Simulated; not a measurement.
# CH₆BNSi: single points with varied inputs

How do the results and run time of CH₆BNSi respond when the settings are drawn wide?

Program: an electronic-structure code, Gaussian basis. Level of theory: the settings change from run to run. These are calculated values, not measurements.

## (1) The molecule

The geometry comes from an earlier relaxation with PBE0-D4 in a triple-zeta def2 set; it is a stationary point, not always the lowest conformer.

SMILES `N=CB[SiH3]`, 10 atoms, charge 0, spin multiplicity 1.

Atoms are counted from 1 here; the program's logs count them from 0.

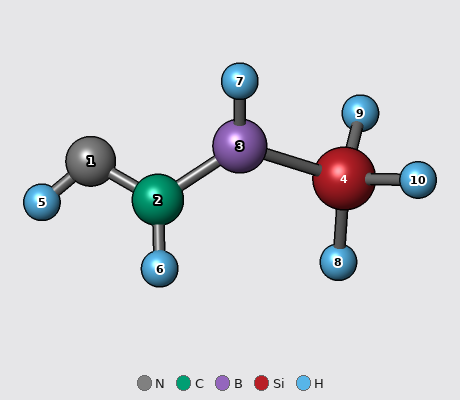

The geometry (nitrogen grey, carbon teal, boron purple, silicon red, hydrogen blue); atoms are numbered from 1 in the order of the file.

## (2) wB97X/def2-SVP

Set apart from the defaults: unrestricted orbitals.

File in.yaml:

```yaml
crystal:
  periodic: [false, false, false]
  atoms:
    - {symbol: N, position_ang: [-0.334655, 0.835753, -2.193852]}
    - {symbol: C, position_ang: [-0.680152, 0.760614, -0.967712]}
    - {symbol: B, position_ang: [0.472732, 0.566231, 0.058654]}
    - {symbol: Si, position_ang: [0.496457, -0.963626, 1.375361]}
    - {symbol: H, position_ang: [-1.144109, 0.798784, -2.816806]}
    - {symbol: H, position_ang: [-1.736168, 0.699534, -0.662608]}
    - {symbol: H, position_ang: [1.403978, 1.314613, 0.027701]}
    - {symbol: H, position_ang: [-0.741569, -1.790572, 1.368275]}
    - {symbol: H, position_ang: [1.654932, -1.846608, 1.061019]}
    - {symbol: H, position_ang: [0.691757, -0.426022, 2.752868]}
basis:
  gaussian: {orbitals: def2-SVP}
magnetization: {spin_polarized: true, initial_magnetization: 0}
hamiltonian: {xc: {name: wB97X}}
output: {forces: true}
```

Launch:

```
$ dft run in.yaml --threads 2 --pin off --events-out ev --progress --plain --max-ram 4352MiB
```

The program printed, cut to the lines that bear on the results:

```text
Functional definition: wB97X
  name "wB97X"
  cite "Chai & Head-Gordon, J. Chem. Phys. 128, 084106 (2008) doi:10.1063/1.2834918"
  cite "Becke, J. Chem. Phys. 107, 8554 (1997) doi:10.1063/1.475007"
[...]
  # The coefficients of nought are those of the uniform gas.
[...]
      + exact_x_lr(omega)
[...]
      + integral(e_c_pw_opposite_spin*poly(b97_u_opposite, 1, cos1, cos2, cos3, cos4))
909 factors; integrals over basis functions are off by at most 1.4e-3 eV
298 factors; integrals over basis functions are off by at most 1.1e-5 eV
[...]
mean field -11170.80312170 eV, -410.5194428802 hartree, gradient 6.7e-5 eV, S^2 0.000000; 0 other end points of the search recorded, 0 dependent functions left out
[...]
reference -11170.80309072 eV, -410.5194417416 hartree; 19, 19 occupied and 71, 71 virtual orbitals, 909 factors
Total energy: -11170.80309072 eV, -410.5194417416 hartree
Atom 0 at    -0.334655     0.835753    -2.193852 Å, force     0.269516    -0.002334    -0.048256 eV/Å
Atom 1 at    -0.680152     0.760614    -0.967712 Å, force    -0.093554     0.060413    -0.198850 eV/Å
Atom 2 at     0.472732     0.566231     0.058654 Å, force     0.026547    -0.167315     0.155330 eV/Å
Atom 3 at     0.496457    -0.963626     1.375361 Å, force     0.047392     0.026005     0.026460 eV/Å
Atom 4 at    -1.144109     0.798784    -2.816806 Å, force    -0.168478     0.017431    -0.072096 eV/Å
Atom 5 at    -1.736168     0.699534    -0.662608 Å, force    -0.304422    -0.022207     0.077029 eV/Å
Atom 6 at     1.403978     1.314613     0.027701 Å, force     0.245637     0.210397    -0.021577 eV/Å
Atom 7 at    -0.741569    -1.790572     1.368275 Å, force    -0.103037    -0.066414    -0.003508 eV/Å
Atom 8 at     1.654932    -1.846608     1.061019 Å, force     0.073244    -0.075794    -0.013141 eV/Å
Atom 9 at     0.691757    -0.426022     2.752868 Å, force     0.007154     0.019819     0.098608 eV/Å
Dipole moment:    -0.378744     0.055457     0.053777 e Å
```

It took 13 s on 2 threads of Arm Neoverse N1, shared host.

Largest force 0.324 eV/Å, dipole 1.86 D, ⟨S²⟩ 0.000.

## (3) r2SCAN/STO-3G

Options: atoms shaken by 0.08 Å, D4 dispersion, high accuracy, the search for lower states set to off.

File in.yaml:

```yaml
crystal:
  periodic: [false, false, false]
  atoms:
    - {symbol: N, position_ang: [-0.288074, 0.764884, -2.263897]}
    - {symbol: C, position_ang: [-0.719306, 0.792464, -0.953561]}
    - {symbol: B, position_ang: [0.374343, 0.512640, 0.041541]}
    - {symbol: Si, position_ang: [0.408775, -1.009140, 1.412056]}
    - {symbol: H, position_ang: [-0.938650, 0.674080, -2.792818]}
    - {symbol: H, position_ang: [-1.819714, 0.620664, -0.752773]}
    - {symbol: H, position_ang: [1.470389, 1.250808, 0.037657]}
    - {symbol: H, position_ang: [-0.577452, -1.664040, 1.430207]}
    - {symbol: H, position_ang: [1.701109, -1.798756, 1.013470]}
    - {symbol: H, position_ang: [0.629799, -0.296514, 2.799739]}
basis:
  gaussian: {orbitals: STO-3G}
hamiltonian: {xc: {name: r2SCAN}, dispersion: d4}
accuracy: high
scf: {lower_state_search: off}
```

Same command.

The program printed, cut to the lines that bear on the results:

```text
Functional definition: r2SCAN
  name "r2SCAN"
  cite "Furness, Kaplan, Ning, Perdew & Sun, J. Phys. Chem. Lett. 11, 8208 (2020) doi:10.1021/acs.jpclett.0c02405"
  cite "Furness, Kaplan, Ning, Perdew & Sun, J. Phys. Chem. Lett. 11, 9248 (2020) doi:10.1021/acs.jpclett.0c03077"
  parent r2scan
[...]
590 factors; integrals over basis functions are off by at most 1.3e-8 eV
[...]
mean field -11038.00937143 eV, -405.6393625685 hartree, gradient 1.6e-8 eV, S^2 0.000000; 0 other end points of the search recorded, 0 dependent functions left out
reference -11038.00937197 eV, -405.6393625883 hartree; 19, 19 occupied and 11, 11 virtual orbitals, 590 factors
Total energy: -11038.05282555 eV, -405.6409594782 hartree
Checks for a lower state left out: stability, starts, cluster_reference, orbital_swaps, neighbouring_geometries, increment
```

It took 3.6 s on 2 threads of Arm Neoverse N1, shared host.

## (4) rPW86-PBE/def2-TZVP

Set apart from the defaults: charge +1, multiplicity 2, atoms shaken by 0.15 Å, a grid of angular degree 23.

File in.yaml:

```yaml
crystal:
  periodic: [false, false, false]
  atoms:
    - {symbol: N, position_ang: [-0.183377, 0.889780, -2.171162]}
    - {symbol: C, position_ang: [-0.715459, 0.734595, -0.944919]}
    - {symbol: B, position_ang: [0.577968, 0.785422, -0.235742]}
    - {symbol: Si, position_ang: [0.369920, -1.101946, 1.300835]}
    - {symbol: H, position_ang: [-0.911525, 1.005529, -3.103217]}
    - {symbol: H, position_ang: [-1.774957, 0.567440, -0.575333]}
    - {symbol: H, position_ang: [1.627429, 1.273991, -0.012221]}
    - {symbol: H, position_ang: [-0.634535, -1.883778, 1.098876]}
    - {symbol: H, position_ang: [1.510778, -1.715662, 1.205682]}
    - {symbol: H, position_ang: [0.398108, -0.441939, 2.896657]}
basis:
  gaussian: {orbitals: def2-TZVP, final_grid: {core_spheres: 8, valence_spheres: 7, degree: 23}}
total_charge: 1
magnetization: {spin_polarized: true, initial_magnetization: 1}
hamiltonian: {xc: {name: rPW86-PBE}}
output: {forces: true}
```

Same command.

The program printed, cut to the lines that bear on the results:

```text
Functional definition: rPW86-PBE
  name "rPW86-PBE"
  cite "Murray, Lee & Langreth, J. Chem. Theory Comput. 5, 2754 (2009) doi:10.1021/ct900365q"
  cite "Perdew, Burke & Ernzerhof, Phys. Rev. Lett. 77, 3865 (1996) doi:10.1103/PhysRevLett.77.3865"
  parent pbe
[...]
1020 factors; their error is unknown
[...]
mean field -11182.94848340 eV, -410.9657766901 hartree, gradient 4.5e-5 eV, S^2 0.760289; 1 other end points of the search recorded, 0 dependent functions left out
[...]
reference -11182.94861021 eV, -410.9657813503 hartree; 19, 18 occupied and 147, 148 virtual orbitals, 1020 factors
Total energy: -11182.94861021 eV, -410.9657813503 hartree
Atom 0 at    -0.183377     0.889780    -2.171162 Å, force    -3.230013     0.084553     0.323656 eV/Å
Atom 1 at    -0.715459     0.734595    -0.944919 Å, force    -1.015690     0.430969    -2.699664 eV/Å
Atom 2 at     0.577968     0.785422    -0.235742 Å, force     0.745426    -0.626717     0.943912 eV/Å
Atom 3 at     0.369920    -1.101946     1.300835 Å, force     0.557981     5.942441     3.897089 eV/Å
Atom 4 at    -0.911525     1.005529    -3.103217 Å, force     2.163482    -0.586853     2.800841 eV/Å
Atom 5 at    -1.774957     0.567440    -0.575333 Å, force     1.014373     0.271178    -0.711996 eV/Å
Atom 6 at     1.627429     1.273991    -0.012221 Å, force     0.013548     0.035983    -0.098605 eV/Å
Atom 7 at    -0.634535    -1.883778     1.098876 Å, force    -4.445337    -2.879990    -1.180920 eV/Å
Atom 8 at     1.510778    -1.715662     1.205682 Å, force     4.483207    -2.211107    -0.845692 eV/Å
Atom 9 at     0.398108    -0.441939     2.896657 Å, force    -0.286976    -0.460457    -2.428620 eV/Å
Dipole moment:    -0.313905     0.141314    -0.146439 e Å
```

Run time: 7.5 s. Hardware: 2 threads of Arm Neoverse N1, shared host.

Largest force 7.128 eV/Å, ⟨S²⟩ 0.760.

## (5) wB97/cc-pVDZ

This run has coordinates scaled by 1.05, a point charge of 2.00 e beside it.

File in.yaml:

```yaml
crystal:
  periodic: [false, false, false]
  atoms:
    - {symbol: N, position_ang: [-0.351388, 0.877541, -2.303544]}
    - {symbol: C, position_ang: [-0.714160, 0.798645, -1.016098]}
    - {symbol: B, position_ang: [0.496368, 0.594542, 0.061587]}
    - {symbol: Si, position_ang: [0.521279, -1.011808, 1.444129]}
    - {symbol: H, position_ang: [-1.201315, 0.838723, -2.957646]}
    - {symbol: H, position_ang: [-1.822977, 0.734510, -0.695738]}
    - {symbol: H, position_ang: [1.474177, 1.380343, 0.029087]}
    - {symbol: H, position_ang: [-0.778647, -1.880101, 1.436689]}
    - {symbol: H, position_ang: [1.737678, -1.938938, 1.114070]}
    - {symbol: H, position_ang: [0.726345, -0.447324, 2.890511]}
basis:
  gaussian: {orbitals: cc-pVDZ, point_charges: [{charge: 2.00, position_ang: [4.484, 0.916, 0.617]}]}
hamiltonian: {xc: {name: wB97}}
```

Launched as before.

The program printed, cut to the lines that bear on the results:

```text
Functional definition: wB97
  name "wB97"
  cite "Chai & Head-Gordon, J. Chem. Phys. 128, 084106 (2008) doi:10.1063/1.2834918"
  cite "Becke, J. Chem. Phys. 107, 8554 (1997) doi:10.1063/1.475007"
[...]
  # The coefficients of nought are those of the uniform gas.
[...]
      + integral(e_c_pw_opposite_spin*poly(b97_u_opposite, 1, cos1, cos2, cos3, cos4))
1118 factors; their error is unknown
385 factors; integrals over basis functions are off by at most 2.2e-5 eV
[...]
mean field -11176.25521901 eV, -410.7198037607 hartree, gradient 3.8e-5 eV, S^2 0.000000; 0 other end points of the search recorded, 0 dependent functions left out
reference -11176.25520865 eV, -410.7198033800 hartree; 19, 19 occupied and 71, 71 virtual orbitals, 1118 factors
Total energy: -11176.25520865 eV, -410.7198033800 hartree
```

Wall time 6 s (2 threads of Arm Neoverse N1, shared host).

(Continued in part 2 of 2.)
